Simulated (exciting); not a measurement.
# Sr L₃-edge absorption of SrO, all-electron BSE

Wanted: the near-edge spectrum and the bound core excitons at the Sr L₃ edge of SrO.

Method: X-ray absorption, core-level Bethe-Salpeter equation, exchange and statically screened direct term, Tamm-Dancoff, all-electron LAPW+lo PBE, in exciting sodium.

The database entry behind the starting cell differs from later determinations by our own check (about 0.5 % short), so it need not match the best structure at ambient conditions.

## 1. Set-up

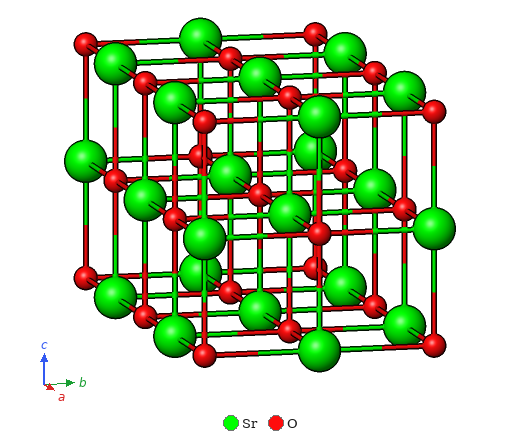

Start, viewed slightly off an axis; strontium green, oxygen red. 2×1×1 cells are drawn. This picture shows the conventional cell, with its axes. Some periodic images of atoms are drawn too.

Structure file:

```
Sr O
1.0
     0.00000    2.56630    2.56630
     2.56630    0.00000    2.56630
     2.56630    2.56630    0.00000
Sr O
1 1
Direct
  0.50000 0.50000 0.50000
  0.00000 0.00000 0.00000
```

Differences between curves are given as r.m.s. difference over r.m.s. height.

## 2. Ground state

The species files are the program's own, with muffin-tin radii set in the input.

Contents of input.xml:

```
<input>
  <title>SrO</title>
  <structure speciespath="." autormt="false" epslat="1.0e-5">
    <crystal>
      <basevect>0.0000000000 4.8496041527 4.8496041527</basevect>
      <basevect>4.8496041527 0.0000000000 4.8496041527</basevect>
      <basevect>4.8496041527 4.8496041527 0.0000000000</basevect>
    </crystal>
    <species speciesfile="Sr.xml" rmt="2.464">
      <atom coord="0.5000000000 0.5000000000 0.5000000000"/>
    </species>
    <species speciesfile="O.xml" rmt="2.240">
      <atom coord="0.0000000000 0.0000000000 0.0000000000"/>
    </species>
  </structure>
  <groundstate do="fromscratch" xctype="GGA_PBE" ngridk="5 5 5" rgkmax="7" gmaxvr="14" nempty="8" swidth="0.001" maxscl="100" epsengy="1e-5"/>
</input>
```

On the command line:

```
> OMP_NUM_THREADS=1 mpirun -n 2 exciting
```

Numbers of over 12 decimals in the logs are rounded to 6 here.

The log of the run:

```text
EXCITING SODIUM started
********************************************************************************
* Ground-state run starting from atomic densities                              *
********************************************************************************
+ Starting initialization                                                      +
[... lattice and species ...]
 Spin treatment                             :    spin-unpolarised
 Number of Bravais lattice symmetries       :      48
[...]
+ Self-consistent loop stopped                                                 +
 STATE.OUT is written
********************************************************************************
* Groundstate module stopped                                                   *
********************************************************************************
 Total time spent (seconds)                 :        12.52
- CAUTION! Warnings have been written in file WARNING.OUT !                    -
| EXCITING SODIUM stopped                                                      =
[key lines of the parts left out:]
Total energy                               :     -3255.23510933
Fermi energy                               :         0.21030399
```

The job ended after 14 s (2 MPI ranks of Arm Neoverse V1, shared host).

The warnings file holds hints only, no warning.

The mesh shows a gap of 3.52 eV. Core levels (Dirac, from the valence top):

| atom | level | energy (eV) |
| --- | --- | --- |
| Sr | 2s1/2 | -2147.8 |
| Sr | 2p1/2 | -1953.8 |
| Sr | 2p3/2 | -1885.4 |
| Sr | 3s1/2 | -324.6 |
| Sr | 3p1/2 | -254.2 |
| Sr | 3p3/2 | -243.7 |
| Sr | 3d3/2 | -120.1 |
| Sr | 3d5/2 | -118.2 |
| O | 1s1/2 | -503.2 |

## 3. A richer basis for the empty states

Each species file gets more local orbitals, built from u and its energy derivative at 0.15 Ha and u at 0.9 Ha.

input.xml is that of step 2.

Contents of SPECIES.xml, added lines:

```
<lo l="L">  <!-- L = 0, 1, 2 -->
  <wf matchingOrder="0" trialEnergy="0.1500" searchE="false"/>
  <wf matchingOrder="1" trialEnergy="0.1500" searchE="false"/>
  <wf matchingOrder="0" trialEnergy="0.9000" searchE="false"/>
</lo>
```

On the command line:

```
> OMP_NUM_THREADS=1 mpirun -n 2 exciting
```

The log of the run:

```text
EXCITING SODIUM started
********************************************************************************
* Ground-state run starting from atomic densities                              *
********************************************************************************
+ Starting initialization                                                      +
[... lattice and species ...]
 Spin treatment                             :    spin-unpolarised
 Number of Bravais lattice symmetries       :      48
[...]
+ Self-consistent loop stopped                                                 +
 STATE.OUT is written
********************************************************************************
* Groundstate module stopped                                                   *
********************************************************************************
 Total time spent (seconds)                 :       117.17
- CAUTION! Warnings have been written in file WARNING.OUT !                    -
| EXCITING SODIUM stopped                                                      =
[key lines of the parts left out:]
Total energy                               :     -3255.23668745
Fermi energy                               :         0.21089801
```

Elapsed: 2 min, on 2 MPI ranks.

Against the first ground state the total energy moves by -21 meV an atom and the gap by -0.02 eV.

## 4. Screening, kernels and BSE for Sr atom 1

The absorber has 6 O at 2.57 Å (octahedral, site symmetry m-3m).

Changes to input.xml since step 3:

```diff
@@ -15,3 +15,19 @@
   </structure>
-  <groundstate do="fromscratch" xctype="GGA_PBE" ngridk="5 5 5" rgkmax="7" gmaxvr="14" nempty="8" swidth="0.001" maxscl="100" epsengy="1e-5"/>
+  <groundstate do="skip" xctype="GGA_PBE" ngridk="5 5 5" rgkmax="7" gmaxvr="14" nempty="8" swidth="0.001" maxscl="100" epsengy="1e-5"/>
+  <xs xstype="BSE" ngridk="4 4 4" ngridq="4 4 4" vkloff="0.097 0.273 0.493" rgkmax="7" nempty="24" gqmax="3" lmaxapwwf="5" lmaxemat="3" broad="0.02536" tevout="true">
+    <energywindow intv="68.974 70.591" points="439"/>
+    <screening screentype="full" nempty="40"/>
+    <BSE xas="true" xasspecies="1" xasatom="1" xasedge="L3" bsetype="singlet" nstlxas="1 20"/>
+    <qpointset>
+      <qpoint>0 0 0</qpoint>
+    </qpointset>
+    <plan>
+      <doonly task="xsgeneigvec"/>
+      <doonly task="writepmatxs"/>
+      <doonly task="scrgeneigvec"/>
+      <doonly task="scrwritepmat"/>
+      <doonly task="screen"/>
+      <doonly task="scrcoulint"/>
+    </plan>
+  </xs>
 </input>
```

Contents of input.xml for the exchange start (cutoff and plan only):

```
  gqmax="2"
  <plan>
    <doonly task="exccoulint"/>
  </plan>
```

Contents of input.xml for the last start (plan only):

```
  <plan>
    <doonly task="bse"/>
  </plan>
```

On the command line:

```
> OMP_NUM_THREADS=1 mpirun -n 2 exciting
> OMP_NUM_THREADS=1 mpirun -n 2 exciting
> OMP_NUM_THREADS=2 exciting
```

The log of the run:

```text
| EXCITING SODIUM started for task xsgeneigvec ( 301)                          =
One-shot GS runs for BSE calculations
One-shot GS runs for k+qmt/2 grids
Info(xsgeneigvec): Generating eigenvectors for Q-point      1
Info(xsgeneigvec): Generation of eigenvectors finished
| EXCITING SODIUM started for task writepmatxs ( 320)                          =
Info(writepmatxs): Momentum matrix elements finished
| EXCITING SODIUM started for task scrgeneigvec ( 401)                         =
One-shot GS runs for BSE calculations
One-shot GS runs for k+qmt/2 grids
[...]
Info(setup_bse_block): Setting up RR part of hamiltonian
Info(setup_bse_block): Singlet spin state
Info(bse): Diagonalizing RR Hamiltonian (TDA)
Info(bse): Invoking Lapack routine ZHEEVR
      5120 eigen solutions found in the interval:
         i1=       1 i2=    5120
Info(bse): Writing excition energies and oscillator strengths to text file.
Info(makespectrum_dist): Making spectrum using formula for coupling with time reversed AR basis.
Info(makespectrum_dist): Using formalism for vanishing momentum transfer.
Info(writederived): Writing quantities derived from the macroscopic dielectric function.
Info(bselauncher): Spectrum finished for iqmt=  1
Info(bselauncher): All done for BSE type singlet
```

Wall time 11 min (2 MPI ranks).

Wall time by task: xsgeneigvec 3.1 s, writepmatxs 8.7 s, scrgeneigvec 2 s, scrwritepmat 1.8 s, screen 39 s, scrcoulint 3.1 min, exccoulint 4.4 min, bse 2 min.

The Sr L₃ spectrum of Sr atom 1 (energy from the Kohn–Sham onset, core level to the lowest empty state found on the meshes used, 1888.89 eV; the ground-state mesh sets it, and the shifted mesh has its lowest transition 0.05 eV above it; Im ε scaled to the maximum of the singlet run; cut below the end of the band set):

| E (eV) | Im ε |
| --- | --- |
| -6.0 | 0.03 |
| -5.0 | 0.04 |
| -4.0 | 0.07 |
| -3.0 | 0.16 |
| -2.0 | 0.49 |
| -1.0 | 0.66 |
| 0.0 | 0.58 |
| 1.0 | 1.00 |
| 2.0 | 0.51 |
| 3.0 | 0.32 |
| 4.0 | 0.24 |
| 5.0 | 0.19 |
| 6.0 | 0.17 |
| 7.0 | 0.13 |
| 8.0 | 0.12 |
| 9.0 | 0.11 |
| 10.0 | 0.11 |
| 11.0 | 0.14 |
| 12.0 | 0.13 |
| 13.0 | 0.11 |
| 14.0 | 0.10 |
| 15.0 | 0.11 |
| 16.0 | 0.18 |
| 17.0 | 0.12 |
| 18.0 | 0.11 |
| 19.0 | 0.11 |
| 20.0 | 0.12 |
| 21.0 | 0.14 |
| 22.0 | 0.15 |
| 23.0 | 0.14 |
| 24.0 | 0.12 |

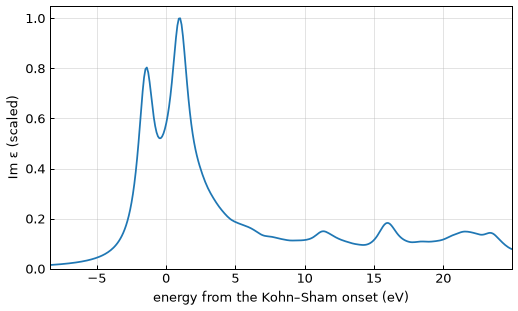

The Sr L₃ edge of Sr atom 1.

Maxima (height): -1.4 eV (0.80), 1.0 eV (1.00), 16.0 eV (0.18) and 21.6 eV (0.15).

The Hamiltonian has 5120 rows. The lowest groups of eigenvalues and the brightest ones, on the scale above (the program counts from the shifted mesh's onset, 0.05 eV higher). Core spinors bring spin-forbidden partners, so dark means forbidden by spin or by symmetry, and the shifted mesh splits states that symmetry would keep together:

| energy (eV) | states within 10 meV | relative strength |
| --- | --- | --- |
| -1.472 | 4 | 0.70 |
| -1.437 | 4 | 1.00 |
| -1.426 | 4 | 0.23 |
| -0.482 | 4 | 0.057 |
| -0.317 | 4 | 0.049 |
| -0.305 | 4 | 0.021 |
| 0.905 | 4 | 0.56 |
| 0.976 | 4 | 0.21 |
| 0.988 | 2 | 0.62 |
| 1.000 | 2 | 0.23 |

## 5. Independent particles

Changes to input.xml since step 4:

```diff
@@ -19,3 +19,3 @@
     <screening screentype="full" nempty="40"/>
-    <BSE xas="true" xasspecies="1" xasatom="1" xasedge="L3" bsetype="singlet" nstlxas="1 20"/>
+    <BSE xas="true" xasspecies="1" xasatom="1" xasedge="L3" bsetype="IP" nstlxas="1 20"/>
     <qpointset>
@@ -24,8 +24,3 @@
     <plan>
-      <doonly task="xsgeneigvec"/>
-      <doonly task="writepmatxs"/>
-      <doonly task="scrgeneigvec"/>
-      <doonly task="scrwritepmat"/>
-      <doonly task="screen"/>
-      <doonly task="scrcoulint"/>
+      <doonly task="bse"/>
     </plan>
```

On the command line:

```
> OMP_NUM_THREADS=2 exciting
```

The log of the run:

```text
| EXCITING SODIUM started for task bse ( 445)                                  =
Info(bselauncher): Init time:    0.688252
Info(bselauncher): Setting up and diagonalizing BSE Hamiltonian.
Info(bselauncher): Using momentum transfer vectors from list :   1 to  1
Info(bselauncher): Distributing qmt-points over   1 processes.
Info(bselauncher): BSE type: IP
Info(bselauncher): Momentum transfer list index: iqmt=  1
Info(bselauncher): Momentum transfer: vqmtl=   0.000   0.000   0.000
Info(bse): Inspecting occupations...
Info(setranges_modxs): Number of non-reduced k-points:       64
[...]
highest unoccupied state:  28
  Opening gap with a scissor of:      0.000/H      0.000/eV
Info(select_transitions): Number of participating transitions:    5120
Info(bse): Selecting transitions...
Info(bse):bsegap (eV):  1888.933251
Info(bse): IP requested, nothing much to do
Info(bse): Writing excition energies and oscillator strengths to text file.
Info(makespectrum_dist): Making spectrum using formula for coupling with time reversed AR basis.
Info(makespectrum_dist): Using formalism for vanishing momentum transfer.
Info(writederived): Writing quantities derived from the macroscopic dielectric function.
Info(bselauncher): Spectrum finished for iqmt=  1
Info(bselauncher): All done for BSE type IP
```

Wall time 1.5 s (2 threads).

Maxima (height): 5.7 eV (0.56), 7.4 eV (0.56), 12.8 eV (0.22), 17.5 eV (0.24) and 24.7 eV (0.25). Against the singlet run the r.m.s. difference is 94 %. Moving the earlier curve by +6.4 eV leaves 36 %. The highest maximum lies at 5.7 eV (0.56), against 1.0 eV (1.00).

## 6. Exchange alone

Changes to input.xml since step 5:

```diff
@@ -19,3 +19,3 @@
     <screening screentype="full" nempty="40"/>
-    <BSE xas="true" xasspecies="1" xasatom="1" xasedge="L3" bsetype="IP" nstlxas="1 20"/>
+    <BSE xas="true" xasspecies="1" xasatom="1" xasedge="L3" bsetype="RPA" nstlxas="1 20"/>
     <qpointset>
```

On the command line:

```
> OMP_NUM_THREADS=2 exciting
```

The log of the run:

```text
| EXCITING SODIUM started for task bse ( 445)                                  =
Info(bselauncher): Init time:    0.686785
Info(bselauncher): Setting up and diagonalizing BSE Hamiltonian.
Info(bselauncher): Using momentum transfer vectors from list :   1 to  1
Info(bselauncher): Distributing qmt-points over   1 processes.
Info(bselauncher): BSE type: RPA
Info(bselauncher): Momentum transfer list index: iqmt=  1
Info(bselauncher): Momentum transfer: vqmtl=   0.000   0.000   0.000
Info(bse): Inspecting occupations...
Info(setranges_modxs): Number of non-reduced k-points:       64
[...]
Info(setup_bse_block): Setting up RR part of hamiltonian
Info(setup_bse_block): Using RPA approximation
Info(bse): Diagonalizing RR Hamiltonian (TDA)
Info(bse): Invoking Lapack routine ZHEEVR
      5120 eigen solutions found in the interval:
         i1=       1 i2=    5120
Info(bse): Writing excition energies and oscillator strengths to text file.
Info(makespectrum_dist): Making spectrum using formula for coupling with time reversed AR basis.
Info(makespectrum_dist): Using formalism for vanishing momentum transfer.
Info(writederived): Writing quantities derived from the macroscopic dielectric function.
Info(bselauncher): Spectrum finished for iqmt=  1
Info(bselauncher): All done for BSE type RPA
```

Elapsed: 1.9 min, on 2 threads.

Maxima (height): 5.7 eV (0.56), 7.4 eV (0.56), 12.8 eV (0.22), 17.5 eV (0.24) and 24.7 eV (0.25). The spectrum is that of the independent-particle run within 1 %.

## 7. Broadening

Changed against the first singlet run: half width (eV) from 0.69 to 0.17.

Changes to input.xml since step 6:

```diff
@@ -16,6 +16,6 @@
   <groundstate do="skip" xctype="GGA_PBE" ngridk="5 5 5" rgkmax="7" gmaxvr="14" nempty="8" swidth="0.001" maxscl="100" epsengy="1e-5"/>
-  <xs xstype="BSE" ngridk="4 4 4" ngridq="4 4 4" vkloff="0.097 0.273 0.493" rgkmax="7" nempty="24" gqmax="3" lmaxapwwf="5" lmaxemat="3" broad="0.02536" tevout="true">
-    <energywindow intv="68.974 70.591" points="439"/>
+  <xs xstype="BSE" ngridk="4 4 4" ngridq="4 4 4" vkloff="0.097 0.273 0.493" rgkmax="7" nempty="24" gqmax="3" lmaxapwwf="5" lmaxemat="3" broad="0.00625" tevout="true">
+    <energywindow intv="68.974 70.591" points="776"/>
     <screening screentype="full" nempty="40"/>
-    <BSE xas="true" xasspecies="1" xasatom="1" xasedge="L3" bsetype="RPA" nstlxas="1 20"/>
+    <BSE xas="true" xasspecies="1" xasatom="1" xasedge="L3" bsetype="singlet" nstlxas="1 20"/>
     <qpointset>
```

On the command line:

```
> OMP_NUM_THREADS=2 exciting
```

The log of the run:

```text
| EXCITING SODIUM started for task bse ( 445)                                  =
Info(bselauncher): Init time:    0.687435
Info(bselauncher): Setting up and diagonalizing BSE Hamiltonian.
Info(bselauncher): Using momentum transfer vectors from list :   1 to  1
Info(bselauncher): Distributing qmt-points over   1 processes.
Info(bselauncher): BSE type: singlet
Info(bselauncher): Momentum transfer list index: iqmt=  1
Info(bselauncher): Momentum transfer: vqmtl=   0.000   0.000   0.000
Info(bse): Inspecting occupations...
[...]
Info(setup_bse_block): Setting up RR part of hamiltonian
Info(setup_bse_block): Singlet spin state
Info(bse): Diagonalizing RR Hamiltonian (TDA)
Info(bse): Invoking Lapack routine ZHEEVR
      5120 eigen solutions found in the interval:
         i1=       1 i2=    5120
Info(bse): Writing excition energies and oscillator strengths to text file.
Info(makespectrum_dist): Making spectrum using formula for coupling with time reversed AR basis.
Info(makespectrum_dist): Using formalism for vanishing momentum transfer.
Info(writederived): Writing quantities derived from the macroscopic dielectric function.
Info(bselauncher): Spectrum finished for iqmt=  1
Info(bselauncher): All done for BSE type singlet
```

It took 2 min on 2 threads.

Against the singlet run the r.m.s. difference is 79 %. The highest maximum lies at 1.0 eV (2.84), against 1.0 eV (1.00). Only the width of each line changes; the area stays. A table step wider than the lines misses their tops.

| E (eV) | first run | this run |
| --- | --- | --- |
| -6.0 | 0.03 | 0.01 |
| -5.0 | 0.04 | 0.01 |
| -4.0 | 0.07 | 0.02 |
| -3.0 | 0.16 | 0.04 |
| -2.0 | 0.49 | 0.26 |
| -1.0 | 0.66 | 0.42 |
| 0.0 | 0.58 | 0.44 |
| 1.0 | 1.00 | 2.74 |
| 2.0 | 0.51 | 0.39 |
| 3.0 | 0.32 | 0.26 |
| 4.0 | 0.24 | 0.21 |
| 5.0 | 0.19 | 0.17 |
| 6.0 | 0.17 | 0.16 |
| 7.0 | 0.13 | 0.10 |
| 8.0 | 0.12 | 0.11 |
| 9.0 | 0.11 | 0.08 |
| 10.0 | 0.11 | 0.10 |
| 11.0 | 0.14 | 0.16 |
| 12.0 | 0.13 | 0.14 |
| 13.0 | 0.11 | 0.11 |
| 14.0 | 0.10 | 0.09 |
| 15.0 | 0.11 | 0.08 |
| 16.0 | 0.18 | 0.32 |
| 17.0 | 0.12 | 0.09 |
| 18.0 | 0.11 | 0.10 |
| 19.0 | 0.11 | 0.09 |
| 20.0 | 0.12 | 0.10 |
| 21.0 | 0.14 | 0.14 |
| 22.0 | 0.15 | 0.16 |
| 23.0 | 0.14 | 0.12 |
| 24.0 | 0.12 | 0.11 |

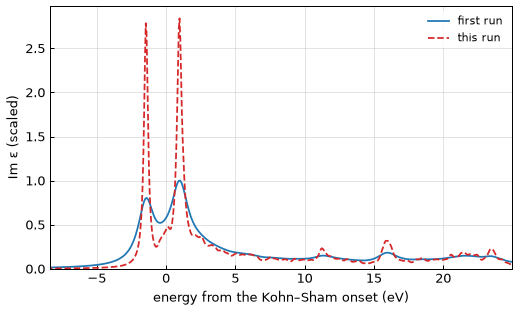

This run beside the first singlet run.

(Continued in part 2 of 2.)

[Banner, clock and machine lines of the logs are left out without a mark of their own.]

[Logs are printed without paths, hosts, clocks, repeated set-up lines and the standing remarks that a program may print on its own settings, such as how far it seeks lower states.]

[Hosts, paths, dates, database ids (printed as entryN), source tags and the programs' standing remarks are cut or masked in the printed files.]
